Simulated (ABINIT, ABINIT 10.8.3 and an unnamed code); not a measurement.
# MgO (P6_3mc): one GW calculation in two programs

Aim: repeat a many-body step on MgO (P6_3mc) in a second program.

Main program and level: ABINIT 10.8.3 and the unnamed code; PBEsol and many-body steps on it, plane waves.

### Step 1. The structure

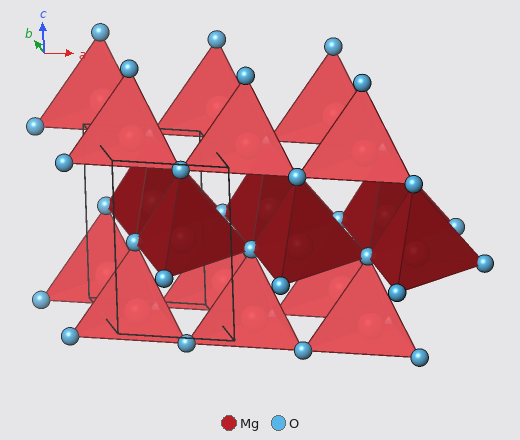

Start, viewed slightly off an axis; magnesium red, oxygen blue. 3×2×1 cells are drawn. Some periodic images of atoms are drawn too.

The cell and positions are those that the Materials Project relaxed with its own functionals (PBE, PBE+U or r2SCAN), kept fixed. This is not the form that MgO usually takes at ambient conditions.

### Step 2. Empty states on the mesh, 3×3×2 mesh, 164 bands

This step: ABINIT 10.8.3; DFT, PBEsol, plane waves, norm-conserving pseudopotentials.

The sums over transitions need many empty states on a uniform mesh; this step solves for them.

The input, run.abi:

```
acell 3*1.0 Angstrom
rprim 
  3.307786986490 0.000000000027 0.000000000000
  -1.653893493269 2.864627560595 0.000000000000
  0.000000000000 0.000000000000 4.982881670000
ntypat 2
znucl 12 8
natom 4
typat 1 1 2 2
xred 
  0.333333333333 0.666666666667 0.002159740000
  0.666666666667 0.333333333333 0.502159740000
  0.333333333333 0.666666666667 0.402440260000
  0.666666666667 0.333333333333 0.902440260000
pp_dirpath "pseudos"
pseudos "Mg.upf, O.upf"
ecut 38
ngkpt 3 3 2
nshiftk 1
shiftk 0 0 0
kptopt 1
chksymbreak 0
irdden 1
istwfk *1
nband 164
prtvol 0
optdriver 6
gwr_task "HDIAGO"
paral_kgb 0
occopt 1
indata_prefix "in"
outdata_prefix "out"
tmpdata_prefix "tmp"
```

The run is started by

```sh
> OMP_NUM_THREADS=1 mpirun -n 4 abinit run.abi > log
```

The program printed:

```text
.Version 10.8.3 of ABINIT. v10.8.2 released Aug 2026.

 Symmetries : space group P6_3 m c (#186); Bravais hP (primitive hexag.)
[... echo of the input left out ...]
== DATASET  1 ==================================================================
-   mpi_nproc: 4, omp_nthreads: 1 (-1 if OMP is not activated)

--- !DatasetInfo
iteration_state: {dtset: 1, }
dimensions: {natom: 4, nkpt: 6, mband: 164, nsppol: 1, nspinor: 1, nspden: 1, mpw: 3588, }
cutoff_energies: {ecut:  38.0, pawecutdg:  -1.0, }
[...]
Direct band gap semiconductor
 Fundamental gap:     3.365 (eV)
   VBM:     2.259 (eV) at k: [ 0.0000E+00,  0.0000E+00,  0.0000E+00]
   CBM:     5.624 (eV) at k: [ 0.0000E+00,  0.0000E+00,  0.0000E+00]
 Direct gap:         3.365 (eV) at k: [ 0.0000E+00,  0.0000E+00,  0.0000E+00]

== END DATASET(S) ==============================================================
================================================================================

 -outvars: echo values of variables after computation  --------
           etotal      0.0000000000E+00
            nband         164
             nkpt           6
          spgroup         186
 [... the other variables as echoed above ...]

 Calculation completed.
```

Elapsed: 62 s, on 4 MPI ranks of Arm Neoverse V1, shared host; peak memory 3 GiB.

Numbers from this step:

```
gap                                                           : 3.365 eV
k of the valence top                                          : 0, 0, 0
k of the conduction bottom                                    : 0, 0, 0
least direct gap                                              : 3.365 eV
k points computed                                             : 6
lowest point of the top converged band, above the valence top : 109.8746 eV
```

On this mesh the gap is 3.365 eV.

The density comes from a self-consistent run that is not shown.

### Step 3. Screening, 3×3×2 mesh, 73 bands, screening to 141.5 eV

The RPA dielectric matrix is built and inverted for each q.

This step: RPA screening on PBEsol, plane waves, norm-conserving pseudopotentials.

run.abi, as its differences from that of step 2:

```diff
@@ -22,10 +22,11 @@
 chksymbreak 0
-irdden 1
 istwfk *1
-nband 164
-prtvol 0
-optdriver 6
-gwr_task "HDIAGO"
-paral_kgb 0
 occopt 1
+irdwfk 1
+optdriver 3
+nband 73
+ecuteps 5.2
+inclvkb 2
+awtr 1
+symchi 1
 indata_prefix "in"
```

The program printed:

```text
.Version 10.8.3 of ABINIT. v10.8.2 released Aug 2026.

 Symmetries : space group P6_3 m c (#186); Bravais hP (primitive hexag.)
[... echo of the input left out ...]
== DATASET  1 ==================================================================
-   mpi_nproc: 4, omp_nthreads: 1 (-1 if OMP is not activated)

--- !DatasetInfo
iteration_state: {dtset: 1, }
dimensions: {natom: 4, nkpt: 6, mband: 73, nsppol: 1, nspinor: 1, nspden: 1, mpw: 3588, }
cutoff_energies: {ecut:  38.0, pawecutdg:  -1.0, }
electrons: {nelect:   3.20000000E+01, charge:   0.00000000E+00, occopt:   1.00000000E+00, tsmear:   1.00000000E-02, }

 SCREENING: Calculation of the susceptibility and dielectric matrices

 Based on a program developped by R.W. Godby, V. Olevano, G. Onida, and L. Reining.
 Incorporated in ABINIT by V. Olevano, G.-M. Rignanese, and M. Torrent.
.Using double precision arithmetic ; gwpc =  8

[... cell and pseudopotentials left out ...]
--------------------------------------------------------------------------------

 ==== K-mesh for the wavefunctions ====
 Number of points in the irreducible wedge :     6
[... list of points left out ...]
 Together with 12 symmetry operations and time-reversal symmetry
 yields    18 points in the full Brillouin Zone.

 ==== Q-mesh for the screening function ====
 Number of points in the irreducible wedge :     6
[... list of points left out ...]
 Together with 12 symmetry operations and time-reversal symmetry
 yields    18 points in the full Brillouin Zone.

 setmesh: FFT mesh size selected  =    24x   24x   36
          total number of points  =        20736

 vcoul_init : cutoff-mode = AUXILIARY_FUNCTION
 q-points for optical limit:   1
     1)      0.000010    0.000020    0.000030

- screening: taking advantage of time-reversal symmetry
- Maximum band index for partially occupied states nbvw = 16
- Remaining bands to be divided among processors   nbcw = 57
- Number of bands treated by each node ~14

 Number of electrons calculated from density =   32.0000; Expected =   32.0000
 average of density, n =  0.100431
 r_s =    1.3346
 omega_plasma =   30.5696 [eV]

 calculating chi0 at frequencies [eV] :
  1    0.000000E+00    0.000000E+00
  2    0.000000E+00    3.056956E+01

--------------------------------------------------------------------------------
  q-point number  1        q = ( 0.000000, 0.000000, 0.000000) [r.l.u.]
--------------------------------------------------------------------------------
[... chi0 elements left out ...]
 For q-point:  0.000010 0.000020 0.000030
  dielectric constant =   3.1514
  dielectric constant without local fields =   3.3918

  Average fulfillment of the sum rule on Im[epsilon] for q-point    1 :     42.34  [%]
[... wings left out ...]
  q-point number  2        q = ( 0.333333, 0.000000, 0.000000) [r.l.u.]
--------------------------------------------------------------------------------
[... chi0 elements left out ...]
  Average fulfillment of the sum rule on Im[epsilon] for q-point    2 :     48.32  [%]

 [... 4 further q-points ...]
```

Wall time 9 s (4 MPI ranks); peak memory 0.54 GiB.

This step gave:

| Property | Result |
| --- | --- |
| ε∞ with local fields, on this mesh, along the program's q direction | 3.151 |
| the same without local fields | 3.392 |
| plasma frequency | 30.57 eV |
| plane waves in the screening matrix | 183 |

Local fields lower ε∞ by 7 %. On a Γ-centred mesh this coarse the value itself is usually too large, while a short band sum pulls it down.

### Step 4. ABINIT, norm-conserving, Godby-Needs plasmon pole

The self-energy is evaluated for the states that the input lists, and the levels follow from it, in one-shot runs by the linearised quasiparticle equation.

This step: G0W0 on PBEsol, plane waves, norm-conserving pseudopotentials.

run.abi, as its differences from that of step 3:

```diff
@@ -25,8 +25,15 @@
 irdwfk 1
-optdriver 3
+optdriver 4
 nband 73
+gwcalctyp 0
+ecutsigx 38
+symsigma 1
+nkptgw 1
+kptgw 
+  0.0000000000 0.0000000000 0.0000000000
+bdgw 
+  14 18
 ecuteps 5.2
-inclvkb 2
-awtr 1
-symchi 1
+irdscr 1
+ppmodel 1
 indata_prefix "in"
```

The program printed:

```text
.Version 10.8.3 of ABINIT. v10.8.2 released Aug 2026.

 Symmetries : space group P6_3 m c (#186); Bravais hP (primitive hexag.)
[... echo of the input left out ...]
== DATASET  1 ==================================================================
-   mpi_nproc: 4, omp_nthreads: 1 (-1 if OMP is not activated)

--- !DatasetInfo
iteration_state: {dtset: 1, }
dimensions: {natom: 4, nkpt: 6, mband: 73, nsppol: 1, nspinor: 1, nspden: 1, mpw: 3588, }
cutoff_energies: {ecut:  38.0, pawecutdg:  -1.0, }
electrons: {nelect:   3.20000000E+01, charge:   0.00000000E+00, occopt:   1.00000000E+00, tsmear:   1.00000000E-02, }

 SIGMA: Calculation of the GW corrections

 Based on a program developped by R.W. Godby, V. Olevano, G. Onida, and L. Reining.
 Incorporated in ABINIT by V. Olevano, G.-M. Rignanese, and M. Torrent.
.Using double precision arithmetic ; gwpc =  8

[... cell and pseudopotentials left out ...]
--------------------------------------------------------------------------------

 ==== K-mesh for the wavefunctions ====
 Number of points in the irreducible wedge :     6
[... list of points left out ...]
 Together with 12 symmetry operations and time-reversal symmetry
 yields    18 points in the full Brillouin Zone.

 ==== Q-mesh for screening function ====
 Number of points in the irreducible wedge :     6
[... list of points left out ...]
 Together with 12 symmetry operations and time-reversal symmetry
 yields    18 points in the full Brillouin Zone.

 vcoul_init : cutoff-mode = AUXILIARY_FUNCTION
 q-points for optical limit:   1
     1)      0.000010    0.000020    0.000030
 setmesh: FFT mesh size selected  =    32x   32x   54
          total number of points  =        55296

 Number of electrons calculated from density =   32.0000; Expected =   32.0000
 average of density, n =  0.100431
 r_s =    1.3346
 omega_plasma =   30.5696 [eV]

 === KS Band Gaps ===
  >>>> For spin  1
   Minimum direct gap =   3.3649 [eV], located at k-point      :   0.0000  0.0000  0.0000
   Fundamental gap    =   3.3649 [eV], Top of valence bands at :   0.0000  0.0000  0.0000
                                       Bottom of conduction at :   0.0000  0.0000  0.0000
 SIGMA fundamental parameters:
 PLASMON POLE MODEL  1
 number of plane-waves for SigmaX                 3549
 number of plane-waves for SigmaC and W            183
 number of plane-waves for wavefunctions          3549
 number of bands                                    73
 number of independent spin polarizations            1
 number of spinorial components                      1
 number of k-points in IBZ                           6
 number of q-points in IBZ                           6
 number of symmetry operations                      12
 number of k-points in BZ                           18
 number of q-points in BZ                           18
 number of frequencies for dSigma/dE                 9
 frequency step for dSigma/dE [eV]                0.25
 number of omega for Sigma on real axis              0
 max omega for Sigma on real axis  [eV]           0.00
 zcut for avoiding poles [eV]                     0.10

 EPSILON^-1 parameters (SCR file):
 dimension of the eps^-1 matrix on file            183
 dimension of the eps^-1 matrix used               183
 number of plane-waves for wavefunctions          3549
 number of bands                                    73
 number of q-points in IBZ                           6
 number of frequencies                               2
 number of real frequencies                          1
 number of imag frequencies                          1

 matrix elements of self-energy operator (all in [eV])

 Perturbative Calculation

--- !SelfEnergy_ee
iteration_state: {dtset: 1, }
kpoint     : [   0.000,    0.000,    0.000, ]
spin       : 1
KS_gap     :    3.365
QP_gap     :    5.313
Delta_QP_KS:    1.948
data: !SigmaeeData |
     Band     E0 <VxcDFT>   SigX SigC(E0)      Z dSigC/dE  Sig(E)    E-E0       E
       14   1.814 -19.089 -24.713   4.406   0.789  -0.267 -20.050  -0.961   0.853
       15   1.814 -19.089 -24.713   4.406   0.789  -0.267 -20.050  -0.961   0.853
       16   2.259 -19.448 -24.889   4.360   0.791  -0.265 -20.303  -0.855   1.404
       17   5.624 -10.879  -6.575  -3.021   0.852  -0.173  -9.785   1.094   6.717
       18  10.677 -10.754  -5.463  -3.591   0.854  -0.171  -9.302   1.451  12.129

== END DATASET(S) ==============================================================
================================================================================

 -outvars: echo values of variables after computation  --------
           etotal      0.0000000000E+00
            nband          73
             nkpt           6
          spgroup         186
 [... the other variables as echoed above ...]

 Calculation completed.
```

Run time: 3.3 s. Hardware: 4 MPI ranks; peak memory 0.47 GiB; 13 s of CPU time.

This step gave:

- G0W0 gap on the points computed: 5.313 eV
- starting gap on the mesh: 3.365 eV
- k of the valence top: 0, 0, 0
- k of the conduction bottom: 0, 0, 0
- Z at the valence top: 0.791
- Z at the conduction bottom: 0.852
- least direct G0W0 gap on the computed points: 5.313 eV

The gap on the mesh goes from 3.36 eV to 5.31 eV, a correction of +1.95 eV.

### Step 5. Screening, 3×3×2 mesh, 73 bands, screening to 141.5 eV

This step: RPA screening on PBEsol, plane waves, norm-conserving pseudopotentials.

run.abi, as its differences from that of step 4:

```diff
@@ -25,15 +25,14 @@
 irdwfk 1
-optdriver 4
+optdriver 3
 nband 73
-gwcalctyp 0
-ecutsigx 38
-symsigma 1
-nkptgw 1
-kptgw 
-  0.0000000000 0.0000000000 0.0000000000
-bdgw 
-  14 18
 ecuteps 5.2
-irdscr 1
-ppmodel 1
+inclvkb 2
+awtr 1
+symchi 1
+gwcalctyp 2
+nfreqre 16
+freqremax 40 eV
+nfreqim 8
+spmeth 1
+nomegasf 120
 indata_prefix "in"
```

The program printed:

```text
.Version 10.8.3 of ABINIT. v10.8.2 released Aug 2026.

 Symmetries : space group P6_3 m c (#186); Bravais hP (primitive hexag.)
[... echo of the input left out ...]
== DATASET  1 ==================================================================
-   mpi_nproc: 4, omp_nthreads: 1 (-1 if OMP is not activated)

--- !DatasetInfo
iteration_state: {dtset: 1, }
dimensions: {natom: 4, nkpt: 6, mband: 73, nsppol: 1, nspinor: 1, nspden: 1, mpw: 3588, }
cutoff_energies: {ecut:  38.0, pawecutdg:  -1.0, }
electrons: {nelect:   3.20000000E+01, charge:   0.00000000E+00, occopt:   1.00000000E+00, tsmear:   1.00000000E-02, }

 SCREENING: Calculation of the susceptibility and dielectric matrices

 Based on a program developped by R.W. Godby, V. Olevano, G. Onida, and L. Reining.
 Incorporated in ABINIT by V. Olevano, G.-M. Rignanese, and M. Torrent.
.Using double precision arithmetic ; gwpc =  8

[... cell and pseudopotentials left out ...]
--------------------------------------------------------------------------------

 ==== K-mesh for the wavefunctions ====
 Number of points in the irreducible wedge :     6
[... list of points left out ...]
 Together with 12 symmetry operations and time-reversal symmetry
 yields    18 points in the full Brillouin Zone.

 ==== Q-mesh for the screening function ====
 Number of points in the irreducible wedge :     6
[... list of points left out ...]
 Together with 12 symmetry operations and time-reversal symmetry
 yields    18 points in the full Brillouin Zone.

 setmesh: FFT mesh size selected  =    24x   24x   36
          total number of points  =        20736

 vcoul_init : cutoff-mode = AUXILIARY_FUNCTION
 q-points for optical limit:   1
     1)      0.000010    0.000020    0.000030

- screening: taking advantage of time-reversal symmetry
- Maximum band index for partially occupied states nbvw = 16
- Remaining bands to be divided among processors   nbcw = 57
- Number of bands treated by each node ~14

 Number of electrons calculated from density =   32.0000; Expected =   32.0000
 average of density, n =  0.100431
 r_s =    1.3346
 omega_plasma =   30.5696 [eV]

 calculating chi0 at frequencies [eV] :
  1    0.000000E+00    0.000000E+00
  2    2.666667E+00    0.000000E+00
  3    5.333333E+00    0.000000E+00
[...]
23    0.000000E+00    7.785534E+01
 24    0.000000E+00    1.096212E+02

--------------------------------------------------------------------------------
  q-point number  1        q = ( 0.000000, 0.000000, 0.000000) [r.l.u.]
--------------------------------------------------------------------------------
[... chi0 elements left out ...]
  [... further frequencies ...]

 No. of calculated frequencies >  15, stop printing
 For q-point:  0.000010 0.000020 0.000030
  dielectric constant =   3.1772
  dielectric constant without local fields =   3.4200

  Average fulfillment of the sum rule on Im[epsilon] for q-point    1 :     42.35  [%]
[... wings left out ...]
  q-point number  2        q = ( 0.333333, 0.000000, 0.000000) [r.l.u.]
--------------------------------------------------------------------------------
[... chi0 elements left out ...]
  [... further frequencies ...]

 No. of calculated frequencies >  15, stop printing
  Average fulfillment of the sum rule on Im[epsilon] for q-point    2 :     48.33  [%]

 [... 4 further q-points ...]
```

The job ended after 12 s (4 MPI ranks; peak memory 0.76 GiB).

Numbers from this step:

* ε∞ with local fields, on this mesh, along the program's q direction: 3.177
* the same without local fields: 3.42
* plasma frequency: 30.57 eV
* plane waves in the screening matrix: 183

(Continued in part 2 of 2.)

[Paths, hosts, dates, memory and timing lines, banners, echoed tables and standing remarks are left out of the program output.]

[Logs are printed without paths, hosts, clocks, repeated set-up lines and the standing remarks that a program may print on its own settings, such as how far it seeks lower states.]

[Runs of the session that timed out or met a known fault of the program may be left out.]

[Hosts, paths, dates, database ids (printed as entryN), source tags and the programs' standing remarks are cut or masked in the printed files.]

[G0W0 gaps are taken among the corrected bands and points alone; a level outside them can change the order at an edge.]

[Where the unnamed code stands beside ABINIT at settings called matched, ABINIT's density can come from a denser mesh and the files from another edition; pairs whose starting gaps differed by over 0.03 eV were left out, so agreement reads better than it is.]
